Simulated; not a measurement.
## Ta2Si: single-point calculation

The run: single-point calculation of Ta2Si (6 atoms in the cell). Method and program: DFT r2SCAN, scalar-relativistic, plane waves, PAW, no spin polarisation.

The structure derives from a Materials Project entry. It belongs to a series of runs on one base structure; here: mode 9 (162.5 1/cm) frozen in, largest displacement +0.113 A. Figures and captions count atoms from 1; the log counts them from 0 in places.

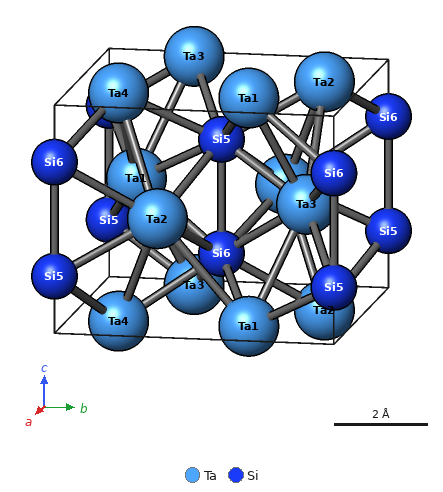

**Figure 1.** The structure (ball-and-stick view of the cell 2 times as large as that of the calculation, set on its symmetry axes, seen slightly off an axis; atoms are numbered from 1 in the order of the input). An atom can appear more than once, as a periodic image.

Input file:
```yaml
crystal:
  lattice:
    - [-3.0841136445, 3.0841136445, 2.5247022101]
    - [3.0841136445, -3.0841136445, 2.5247022101]
    - [3.0841136445, 3.0841136445, -2.5247022101]
  atoms:
    - { symbol: Ta, position: [0.685864377, 0.8586953336, 0.5] }
    - { symbol: Ta, position: [0.814135623, 0.314135623, 0.1728309566] }
    - { symbol: Ta, position: [0.3586953336, 0.185864377, 0.5] }
    - { symbol: Ta, position: [0.1413046664, 0.6413046664, 0.8271690434] }
    - { symbol: Si, position: [0.25, 0.25, 0.0] }
    - { symbol: Si, position: [0.75, 0.75, 0.0] }
basis:
  ecutwfc: 500
kpoints:
  mp_grid: { grid: [12, 12, 12] }
hamiltonian:
  xc: r2scan
scf:
  occupations: { method: gaussian, width: 0.15 }
output:
  forces: true
  stress: true
  eigenvalues: true
  write_density: true
  write_potential: true
  elf: true
  volumetric_format: npy
```

Hardware: 2 threads of Oxide Virtual Turin-like (Zen 5), 32 GiB of memory available, shared host.

Run as:
```bash
dft run input.yaml --threads 2 --pin off --max-ram 5120MiB --backend cpu --events-out ev --progress --plain --runs-dir out
```

Output:
```
Engine: dft, x86_64-unknown-linux-gnu
Pseudopotentials: kind: paw
Pseudopotential: Ta, paw, valence charge 13, recommended cutoff 500 eV (meta_gga), Ta.paw
Pseudopotential: Si, paw, valence charge 4, recommended cutoff 500 eV (meta_gga), Si.paw
Functional definition: r2SCAN
  parameter k0 = 0.174
  parameter k1 = 0.065
  parameter a1 = 4.9479
  exchange = r2scan_x(k0 = k0, k1 = k1, a1 = a1)
  correlation = r2scan_c
Crystal: 6 atoms, lattice volume = 96.057 Å³
Basis set: ecut = 500 eV, 2441 PW (Γ), exchange–correlation on 160×160×160 points (64 copies of the dense FFT grid, shifted against one another)
Bands: 36, of which v1, the nominal top of the filled ones, is band 30 counted from 1 (29 counted from 0)
Symmetry: 8 space group operations
Space group: I-42m (ITA 121), of the structure as read, at distance tolerance 4.6e-5 Å
k-points: 163 of 1728 (time reversal used)
Non-local potential: Ta, projectors of the file, l = 0: 3, l = 1: 2, l = 2: 2, l = 3: 1
Non-local potential: Si, projectors of the file, l = 0: 2, l = 1: 2, l = 2: 2
PAW form: soft (Blöchl's): semilocal exchange-correlation on the pseudo side does not see the compensation charge
PAW frozen core: Ta, regenerated for the run's functional (the file was generated under x = pbe(κ = 0.804, μ = 0.2195149727645171), c = pbe(β = 0.06672455060314922))
PAW frozen core: Si, regenerated for the run's functional (the file was generated under x = pbe(κ = 0.804, μ = 0.2195149727645171), c = pbe(β = 0.06672455060314922))
PAW one-centre angular grid: Ta, 590 points (default); XC on 160 Gauss nodes
PAW one-centre angular grid: Si, 302 points (default); XC on 160 Gauss nodes
Initial density: superposition of atomic densities (neutral atoms: chi_scale 0, normalization atom), corrected by the library's trained network
Initial wavefunctions: pseudopotential atomic-orbital guess
Functional: x = r2scan, c = r2scan; τ floored in thin density (d = 2e-4 eV/Å³)
SCF iter   1: F=—  HF=-41058.561844 eV  |F-HF|=—  |Δ(HF+E_count)|=         —  Δρ=6.13e-3  dr2=3.35e-2  dr2_τ=1.01e-1  ethr=1.77e-3  ⟨swp⟩=5.4  Hψ=24850  notcnv=0
preconditioner: auto → Kerker (q_TF=auto, 2.522 Å⁻¹)  [metal: Δε(μ)=0.004 eV  Ē_g=5.750 eV  σ=0.150 eV  W_gap=0.02  n_scr=18 (ndim 8)  ℏωp=20.0 eV  f_vac=0.000  D(μ)=3.30/eV (n_scr^D=18)]
SCF iter   2: F=—  HF=-41058.648161 eV  |F-HF|=—  |Δ(HF+E_count)|=   8.63e-2  Δρ=4.16e-3  dr2=1.39e-2  dr2_τ=7.45e-4  ethr=5.58e-5  ⟨swp⟩=2.4  Hψ=11294  notcnv=0
SCF iter   3: F=—  HF=-41058.649179 eV  |F-HF|=—  |Δ(HF+E_count)|=   1.02e-3  Δρ=5.13e-4  dr2=4.16e-4  dr2_τ=1.42e-4  ethr=2.32e-5  ⟨swp⟩=2.0  Hψ=8082  notcnv=0
SCF iter   4: F=—  HF=-41058.649159 eV  |F-HF|=—  |Δ(HF+E_count)|=   2.03e-5  Δρ=1.94e-4  dr2=3.83e-5  dr2_τ=1.75e-6  ethr=6.93e-7  ⟨swp⟩=2.0  Hψ=8091  notcnv=0
SCF iter   5: F=—  HF=-41058.649152 eV  |F-HF|=—  |Δ(HF+E_count)|=   6.49e-6  Δρ=3.93e-5  dr2=1.73e-6  dr2_τ=1.82e-7  ethr=6.39e-8  ⟨swp⟩=2.0  Hψ=8114  notcnv=0
SCF iter   6: F=—  HF=-41058.649152 eV  |F-HF|=—  |Δ(HF+E_count)|=   1.06e-7  Δρ=1.29e-5  dr2=1.37e-7  dr2_τ=8.94e-9  ethr=2.89e-9  ⟨swp⟩=2.7  Hψ=9842  notcnv=0
SCF iter   7: F=-41058.649152 eV  HF=-41058.649152 eV  |F-HF|=4.00e-10  |Δ(HF+E_count)|=   1.84e-8  Δρ=1.53e-6  dr2=2.06e-9  dr2_τ=2.33e-10  ethr=1.67e-10  ⟨swp⟩=13.0  Hψ=41728  notcnv=0
SCF 1 converged in 7 iterations: F = -41058.649152 eV  dr2 = 2.06e-9
  greatest PAW one-centre occupation: 0.998 electrons in one spin orbital (limit 2), on the Ta atom at site 2 (counted from 0), in its partial waves of l = 0
SCF converged after 7 iterations
Free energy (F): -41058.649152 eV
Harris-Foulkes:  -41058.649152 eV  (|F-HF|=4.00e-10)
Internal energy: -41058.611876 eV  (E = F + TS)
E sigma→0 (E₀):  -41058.630514 eV
Entropy (-TS):   -0.037277 eV (-6.213 meV/atom)
Fermi energy:    17.541775 eV
--- Per-component energies (eV) ---
  E_band       = -469.915909
  E_kinetic    = 1558.587538
  E_local      = -2501.623352  (includes V_loc(G=0)·N_el)
  E_nonlocal   = 107.438895
  E_hartree    = 900.443881
  E_xc         = -926.690263
  E_vxc        = -995.990528  (∫ρ·V_xc dr)
  E_paw        = -34731.553446  (= ΣΔE_a)
  E_vpaw       = -487.937592  (= ΣTr[D̂ρ^β])
  E_aug_tail   = 0.000325  (compensation charges beyond the density's cutoff)
  E_vtau       = 48.722022  (kinetic-family band-sum trace: ∫τ·v_τ [+ j·A + Jᵃ·Aᵃ] dr)
  E_ewald      = -5462.037466
  E_core_change = -3.177987  (= ΣΔE_core)
  E_smearing   = -0.037277  (= −TS)
  E_closure    = 0.000000  (closes the sum)
  Σ components = -41058.649152   (vs F -41058.649152, Δ=0.00e0)
--- Forces (eV/Å), atoms counted from 1 ---
  atom   1  Ta    -0.03221498     0.03221498    -1.93348264
  atom   2  Ta    -0.03221498    -0.03221498     1.93348264
  atom   3  Ta     0.03221498    -0.03221498    -1.93348264
  atom   4  Ta     0.03221498     0.03221498     1.93348264
  atom   5  Si    -0.00000000     0.00000000     0.00000000
  atom   6  Si     0.00000000     0.00000000     0.00000000
  max |Σ_I F_I| component: 2.36e-16 eV/Å
--- Stress (GPa, compression-positive) ---
        2.028746       0.000000       0.000000
        0.000000       2.028746      -0.000000
        0.000000      -0.000000       1.292458
  P = ⅓ Tr σ = 1.7833 GPa (17.833 kbar)
--- Band table (eV; the first three rows and the last of 163) ---
  k-point 0: bands = ["-52.1138", "-52.0653", "-52.0222", "-52.0222", "-18.2248", "-18.2248", "-18.1734", "-18.1207", "-18.0878", "-18.0878", "-18.0636", "-17.9775", "-17.8323", "-17.5582", "-17.5582", "-17.5510", "4.8279", "9.7829", "12.1651", "12.4883", "12.9740", "12.9740", "14.8241", "14.8241", "14.8470", "14.8470", "14.9133", "15.3067", "17.7255", "17.9240", "18.5257", "18.6673", "18.6673", "19.3348", "19.4660", "19.4660"]
  k-point 1: bands = ["-52.1127", "-52.0653", "-52.0233", "-52.0222", "-18.2365", "-18.2249", "-18.1705", "-18.1092", "-18.0897", "-18.0896", "-18.0584", "-17.9804", "-17.8214", "-17.5688", "-17.5587", "-17.5535", "4.8891", "9.8201", "12.0098", "12.1180", "13.1359", "13.3034", "14.6763", "14.7607", "14.8335", "14.8523", "14.9588", "15.3305", "17.5398", "17.9466", "18.4532", "18.5424", "18.6344", "19.4605", "19.5009", "19.8179"]
  k-point 2: bands = ["-52.1096", "-52.0653", "-52.0264", "-52.0222", "-18.2529", "-18.2237", "-18.1743", "-18.1038", "-18.0950", "-18.0691", "-18.0464", "-17.9869", "-17.7932", "-17.5979", "-17.5612", "-17.5599", "5.0652", "9.9260", "11.5683", "11.7317", "13.4223", "13.5770", "14.5782", "14.5820", "14.8518", "14.8844", "15.0295", "15.2367", "17.3301", "18.0043", "18.2086", "18.3015", "18.4725", "19.7076", "19.9710", "20.3361"]
  k-point 162: bands = ["-52.0618", "-52.0618", "-52.0546", "-52.0454", "-18.3783", "-18.3117", "-18.1678", "-18.0869", "-18.0869", "-18.0057", "-17.9115", "-17.8282", "-17.7068", "-17.7068", "-17.6452", "-17.6452", "6.9742", "9.9509", "10.8151", "10.8151", "11.4276", "13.7077", "13.7077", "14.0586", "15.1486", "15.6967", "16.4825", "16.4825", "16.5571", "16.6848", "17.3176", "17.7555", "18.2918", "18.2918", "20.6582", "21.0980"]
```

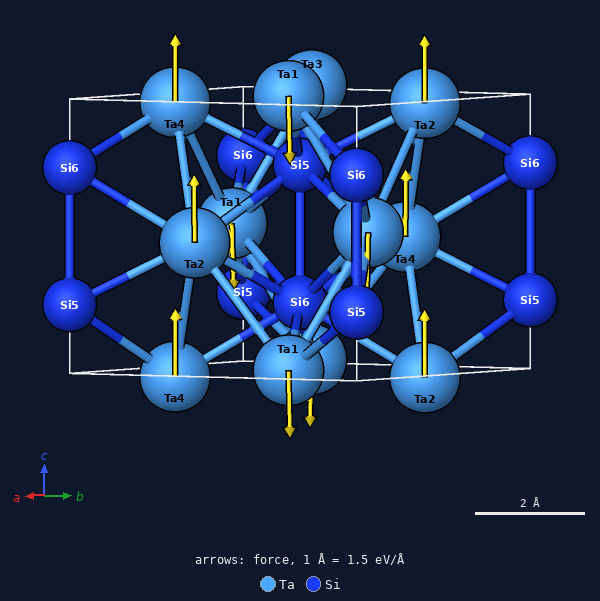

**Figure 2.** Forces on the atoms as yellow arrows (ball-and-stick view of the cell 2 times as large as that of the calculation, set on its symmetry axes, seen at an oblique angle; atoms are numbered from 1 in the order of the input). The largest act on all 4 Ta atoms (1.93 eV/Å). The geometry is not a stationary point of this energy.

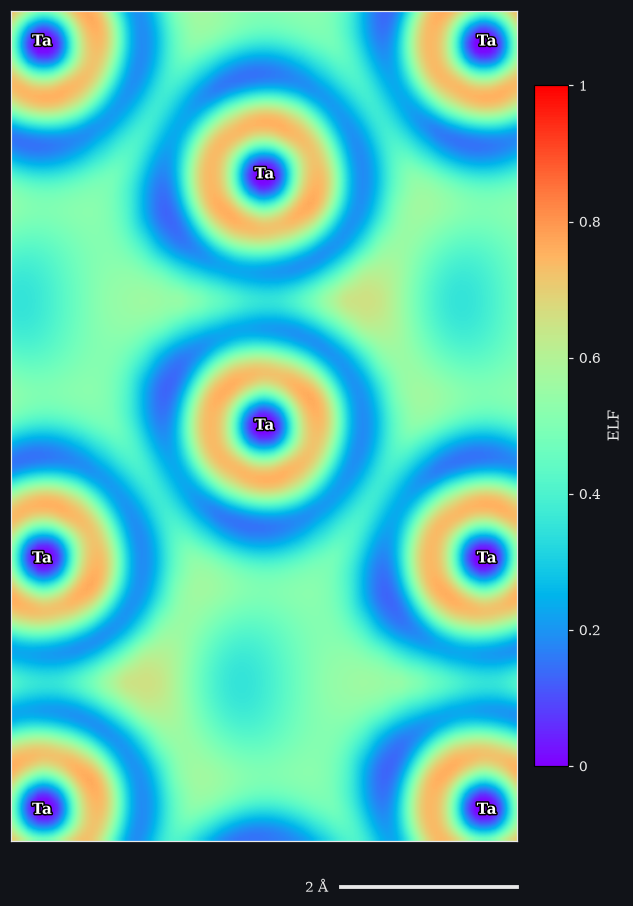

**Figure 3.** ELF on the (110) plane of the conventional cell. Atoms in the plane: Ta. Ta–Ta (2.85 Å): the ELF is about 0.35 at the midpoint; no shared electron pair. Ta–Ta (2.94 Å): the ELF is about 0.35 at the midpoint; no shared electron pair.The strong features right at Ta lie inside the PAW spheres (semicore, d or f shells) and say nothing about bonding. Core electrons are frozen (PAW), so the fields are smoothed inside the atomic spheres.

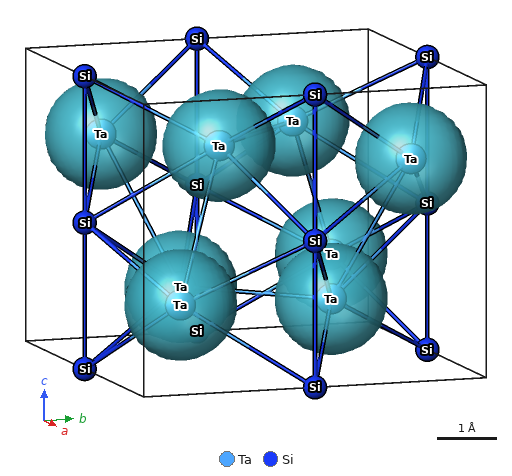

**Figure 4.** Isosurface of the valence charge density (pseudo) at 0.8 e/Å³ (cyan), seen slightly off an axis. Sticks mark near contacts. The outline is the cell set on symmetry axes. At this value the density breaks into separate islands; it holds about 55 % of the electrons treated as valence (semicore included). It is pinched off along the Si–Si (2.52 Å), Ta–Si (2.58 Å), Ta–Ta (2.85 Å) and Ta–Si (2.69 Å) contacts. On the grid the lowest density along these lines, outside the cores, is 0.39 e/Å³ (Si–Si, 2.52 Å), 0.39 e/Å³ (Ta–Si, 2.58 Å), 0.32 e/Å³ (Ta–Ta, 2.85 Å) and 0.33 e/Å³ (Ta–Si, 2.69 Å).

Key numbers:

- outcome: converged
- space group (tolerance 0.01 Å): I-42m (121)
- electrons treated: 60
- free energy: −41058.6492 eV
- Fermi energy: 17.542 eV
- gap on the k-point mesh: none (metallic)
- pressure: 1.78 GPa
- largest force (length of the vector): 1.934 eV/Å
- wall time: 44 s (CPU time 87 s)
- peak memory: 0.95 GiB

Spin–orbit coupling is left out, which matters for Ta.
